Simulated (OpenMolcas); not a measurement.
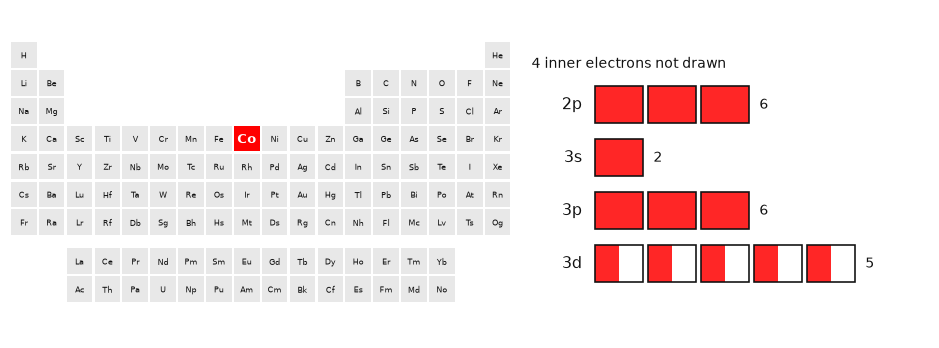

Figure 1. Left, the place of cobalt in the periodic table; right, the outer shells of the leading configuration of the lowest level: a box for each of the 2l + 1 orbitals, shaded by the share of the shell that is filled, with the electron count at the right.

**Run report: Co⁴⁺, multiconfigurational calculation**

System: Co⁴⁺, among 4 point charges of −2.5 e at 1.84 Å, tetrahedron (Td), whose field is part of the energies.
Method: state-averaged SS-CASPT2, IPEA shift 0.25, imaginary shift 0.1 hartree, closed shells 3s 3p correlated, active space 5 electrons in the shell 3d, basis ANO-RCC-VDZP, DKH2 scalar Hamiltonian, spin-orbit coupling by RASSI with atomic mean-field integrals (OpenMolcas).

### Input file
```
&GATEWAY
Coord
1

Co 0.0 0.0 0.0
Basis=ANO-RCC-VDZP
Group=NoSym
NoMove
AngMom=0.0 0.0 0.0
AMFI
XField
4 Angstrom 0
1.062324 1.062324 1.062324 -2.500000
1.062324 -1.062324 -1.062324 -2.500000
-1.062324 1.062324 -1.062324 -2.500000
-1.062324 -1.062324 1.062324 -2.500000
&SEWARD
&RASSCF
FileOrb=start.orb
Symmetry=1
Spin=6
nActEl=5 0 0
Inactive=9
Ras2=5
CIRoot=1 1 1
SDav=1
CIMx=300
Iter=120 100
PrWF=0.3
OrbListing=Nothing
MaxOrb=0
>>> COPY $Project.JobIph JOB001
&RASSCF
FileOrb=start.orb
Symmetry=1
Spin=4
nActEl=5 0 0
Inactive=9
Ras2=5
CIRoot=24 24 1
SDav=24
CIMx=300
Iter=120 100
PrWF=0.3
OrbListing=Nothing
MaxOrb=0
>>> COPY $Project.JobIph JOB002
&RASSCF
FileOrb=start.orb
Symmetry=1
Spin=2
nActEl=5 0 0
Inactive=9
Ras2=5
CIRoot=75 75 1
SDav=75
CIMx=300
Iter=120 100
PrWF=0.3
OrbListing=Nothing
MaxOrb=0
>>> COPY $Project.JobIph JOB003
&RASSI
NrOfJobIphs=3 1 24 75
1
1 2 3 4 5 6 7 8 9 10 11 12 13 14 15 16 17 18 19 20 21 22 23 24
1 2 3 4 5 6 7 8 9 10 11 12 13 14 15 16 17 18 19 20 21 22 23 24 25 26 27
28 29 30 31 32 33 34 35 36 37 38 39 40 41 42 43 44 45 46 47 48 49 50 51
52 53 54 55 56 57 58 59 60 61 62 63 64 65 66 67 68 69 70 71 72 73 74 75
IphNames
JOB001
JOB002
JOB003
EJob
SpinOrbit
DIPRint=1.0
SOCoupling=1000.0
Subsets=2
Property=9
'ANGMOM' 1 'ANGMOM' 2 'ANGMOM' 3 'MLTPL  1' 1 'MLTPL  1' 2 'MLTPL  1' 3
'AMFI' 1 'AMFI' 2 'AMFI' 3
SOProperty=3
'ANGMOM' 1 'ANGMOM' 2 'ANGMOM' 3
>>> COPY JOB001 $Project.JobIph
&CASPT2
Multistate=1 1
Frozen=5
IPEA=0.25
Imaginary=0.1
MaxIter=60
WThr=0.0 0.3 0.05
PrWF=0.5
NoMix
>>> COPY JOB002 $Project.JobIph
&CASPT2
Multistate=24 1 2 3 4 5 6 7 8 9 10 11 12 13 14 15 16 17 18 19 20 21 22
23 24
NoMult
Frozen=5
IPEA=0.25
Imaginary=0.1
MaxIter=60
WThr=0.0 0.3 0.05
PrWF=0.5
NoMix
>>> COPY JOB003 $Project.JobIph
&CASPT2
Multistate=75 1 2 3 4 5 6 7 8 9 10 11 12 13 14 15 16 17 18 19 20 21 22
23 24 25 26 27 28 29 30 31 32 33 34 35 36 37 38 39 40 41 42 43 44 45 46
47 48 49 50 51 52 53 54 55 56 57 58 59 60 61 62 63 64 65 66 67 68 69 70
71 72 73 74 75
NoMult
Frozen=5
IPEA=0.25
Imaginary=0.1
MaxIter=60
WThr=0.0 0.3 0.05
PrWF=0.5
NoMix
```

The file start.orb holds starting orbitals from an earlier step. A driver script formed the levels outside the program, from RASSI's spin-orbit matrix and the CASPT2 energies (for multi-state variants, the effective Hamiltonian), averaged over the components of each term or state. The log and the time are those of the CASPT2 step.

Run as:
```bash
OMP_NUM_THREADS=1 MOLCAS_MEM=1689 MOLCAS_PROJECT=a pymolcas a.inp > a.log  # once for each step of the input, in one work folder
```

### Log (extracts)
```
--- CASPT2 ---
Orbital specifications:
      -----------------------

      Symmetry species                           1
                                                 a
      Frozen orbitals                            5
      Inactive orbitals                          4
      Active orbitals                            5
      Secondary orbitals                        20
      Deleted orbitals                           0
      Number of basis functions                 34
Type of calculation                        SS-CASPT2
      Fock operator                              state-specific
      IPEA shift                                 0.25
      Real shift                                 0.00
      Imaginary shift                            0.10
      The input orbitals will be transformed to quasi-canonical
Reference energy:       -1399.5432684627
      E2 (Non-variational):      -0.2492891823
      Shift correction:          -0.0000474803
      E2 (Variational):          -0.2493366627
      Total energy:           -1399.7926051253
      Residual norm:              0.0000002447
      Reference weight:           0.96857
      Contributions to the CASPT2 correlation energy
      Active & Virtual Only:         -0.0456418147
      One Inactive Excited:          -0.1315204537
      Two Inactive Excited:          -0.0721269140
::    CASPT2 Root  1     Total energy:  -1399.79260513
--- CASPT2 ---
Orbital specifications:
      -----------------------

      Symmetry species                           1
                                                 a
      Frozen orbitals                            5
      Inactive orbitals                          4
      Active orbitals                            5
      Secondary orbitals                        20
      Deleted orbitals                           0
      Number of basis functions                 34
Type of calculation                        SS-CASPT2
      Fock operator                              state-specific
      IPEA shift                                 0.25
      Real shift                                 0.00
      Imaginary shift                            0.10
      The input orbitals will be transformed to quasi-canonical
Reference energy:       -1399.3523598409
      E2 (Non-variational):      -0.2596288825
      Shift correction:          -0.0000547118
      E2 (Variational):          -0.2596835943
      Total energy:           -1399.6120434352
      Residual norm:              0.0000007361
      Reference weight:           0.96649
      Contributions to the CASPT2 correlation energy
      Active & Virtual Only:         -0.0485437446
      One Inactive Excited:          -0.1394835137
      Two Inactive Excited:          -0.0716016242
Reference energy:       -1399.3523598409
      E2 (Non-variational):      -0.2598298326
      Shift correction:          -0.0000544847
      E2 (Variational):          -0.2598843173
      Total energy:           -1399.6122441582
      Residual norm:              0.0000006575
      Reference weight:           0.96646
      Contributions to the CASPT2 correlation energy
      Active & Virtual Only:         -0.0486163490
      One Inactive Excited:          -0.1395524747
      Two Inactive Excited:          -0.0716610090
::    CASPT2 Root  1     Total energy:  -1399.61204344
::    CASPT2 Root  2     Total energy:  -1399.61224416
::    CASPT2 Root  3     Total energy:  -1399.61225409
::    CASPT2 Root  4     Total energy:  -1399.61025031
::    CASPT2 Root  5     Total energy:  -1399.61046096
::    CASPT2 Root  6     Total energy:  -1399.61045309
::    CASPT2 Root  7     Total energy:  -1399.61049773
::    CASPT2 Root  8     Total energy:  -1399.61045311
::    CASPT2 Root  9     Total energy:  -1399.61051022
::    CASPT2 Root 10     Total energy:  -1399.59070357
::    CASPT2 Root 11     Total energy:  -1399.59056034
::    CASPT2 Root 12     Total energy:  -1399.59063014
::    CASPT2 Root 13     Total energy:  -1399.57491867
::    CASPT2 Root 14     Total energy:  -1399.57494546
::    CASPT2 Root 15     Total energy:  -1399.57488692
::    CASPT2 Root 16     Total energy:  -1399.57493127
::    CASPT2 Root 17     Total energy:  -1399.57492971
::    CASPT2 Root 18     Total energy:  -1399.49757315
::    CASPT2 Root 19     Total energy:  -1399.49540917
::    CASPT2 Root 20     Total energy:  -1399.49507697
::    CASPT2 Root 21     Total energy:  -1399.49506556
::    CASPT2 Root 22     Total energy:  -1399.49545411
::    CASPT2 Root 23     Total energy:  -1399.49525322
::    CASPT2 Root 24     Total energy:  -1399.49547068
--- CASPT2 ---
Orbital specifications:
      -----------------------

      Symmetry species                           1
                                                 a
      Frozen orbitals                            5
      Inactive orbitals                          4
      Active orbitals                            5
      Secondary orbitals                        20
      Deleted orbitals                           0
      Number of basis functions                 34
Type of calculation                        SS-CASPT2
      Fock operator                              state-specific
      IPEA shift                                 0.25
      Real shift                                 0.00
      Imaginary shift                            0.10
      The input orbitals will be transformed to quasi-canonical
Reference energy:       -1399.2708554703
      E2 (Non-variational):      -0.2573378610
      Shift correction:          -0.0000529576
      E2 (Variational):          -0.2573908186
      Total energy:           -1399.5282462889
      Residual norm:              0.0000003190
      Reference weight:           0.96706
      Contributions to the CASPT2 correlation energy
      Active & Virtual Only:         -0.0456790288
      One Inactive Excited:          -0.1479376058
      Two Inactive Excited:          -0.0637212265
Reference energy:       -1399.2708554703
      E2 (Non-variational):      -0.2572955524
      Shift correction:          -0.0000529284
      E2 (Variational):          -0.2573484809
      Total energy:           -1399.5282039512
      Residual norm:              0.0000003170
      Reference weight:           0.96707
      Contributions to the CASPT2 correlation energy
      Active & Virtual Only:         -0.0456635980
      One Inactive Excited:          -0.1479166960
      Two Inactive Excited:          -0.0637152584
::    CASPT2 Root  1     Total energy:  -1399.52824629
::    CASPT2 Root  2     Total energy:  -1399.52820395
::    CASPT2 Root  3     Total energy:  -1399.52820378
::    CASPT2 Root  4     Total energy:  -1399.52793746
::    CASPT2 Root  5     Total energy:  -1399.52783005
::    CASPT2 Root  6     Total energy:  -1399.52784636
::    CASPT2 Root  7     Total energy:  -1399.52743021
::    CASPT2 Root  8     Total energy:  -1399.52695316
::    CASPT2 Root  9     Total energy:  -1399.52666688
::    CASPT2 Root 10     Total energy:  -1399.52692672
::    CASPT2 Root 11     Total energy:  -1399.52659645
::    CASPT2 Root 12     Total energy:  -1399.52643771
::    CASPT2 Root 13     Total energy:  -1399.52638979
::    CASPT2 Root 14     Total energy:  -1399.51280145
::    CASPT2 Root 15     Total energy:  -1399.51316000
::    CASPT2 Root 16     Total energy:  -1399.51279878
::    CASPT2 Root 17     Total energy:  -1399.51137627
::    CASPT2 Root 18     Total energy:  -1399.51138463
::    CASPT2 Root 19     Total energy:  -1399.50346413
::    CASPT2 Root 20     Total energy:  -1399.50329856
::    CASPT2 Root 21     Total energy:  -1399.50329615
::    CASPT2 Root 22     Total energy:  -1399.50276250
::    CASPT2 Root 23     Total energy:  -1399.49861989
::    CASPT2 Root 24     Total energy:  -1399.49862464
::    CASPT2 Root 25     Total energy:  -1399.49863029
::    CASPT2 Root 26     Total energy:  -1399.47578484
::    CASPT2 Root 27     Total energy:  -1399.47574085
::    CASPT2 Root 28     Total energy:  -1399.47579565
::    CASPT2 Root 29     Total energy:  -1399.47481332
::    CASPT2 Root 30     Total energy:  -1399.47479325
```

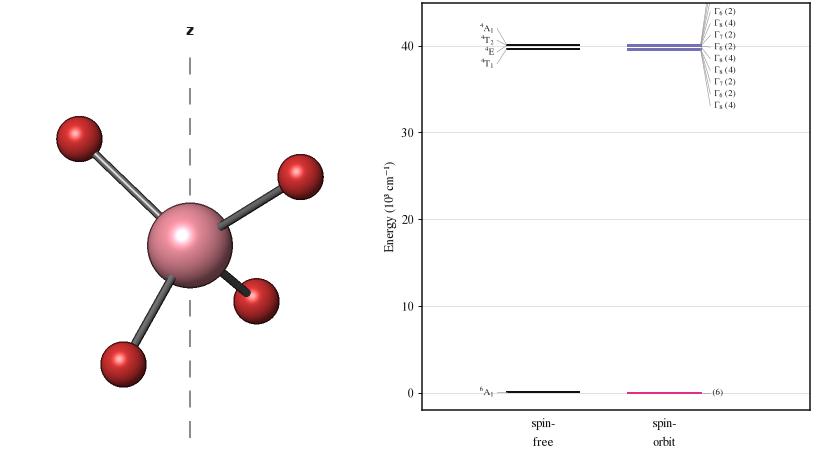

Figure 2. Co⁴⁺ (3d⁵) among 4 point charges of −2.5 e at 1.84 Å, arranged as: tetrahedron (Td), with its levels. Labels give the representation in O, Td, D4 or D3 as the site allows (double group for half-integer spin) where it could be assigned and, in brackets, the degeneracy; spin-free states, where drawn, share the zero of the spin-orbit levels. The ground level is 6-fold degenerate, 100 % from states of spin multiplicity 6. The next level lies at 39,600 cm⁻¹ (Γ₈). The lowest spin-free state is ⁶A₁, from the free-ion S term.

### Results in brief

```
                                 quantity                                                                 value
                                  outcome                                                             converged
      energy of the lowest spin-free term                                                   −1399.79261 hartree
    energy of the lowest spin-orbit level                                                   −1399.79286 hartree
                CASPT2 correlation energy                                                       −0.2493 hartree
largest spread among components of a term                                                             96.1 cm⁻¹
                  lowest reference weight                                                                 0.959
                                 hardware  1 thread of Arm Neoverse V1, 24 GiB of memory available, shared host
                                wall time                                                                 8.4 s
```

### Notes

The components of ²E, which symmetry makes degenerate, are split by 96 cm⁻¹ in CASPT2, and those of 5 more by over 50 cm⁻¹. This is an artefact; the levels of such states rest on averages and are uncertain by about as much. Limits: point charges lack covalency, field too small at true ligand charges.
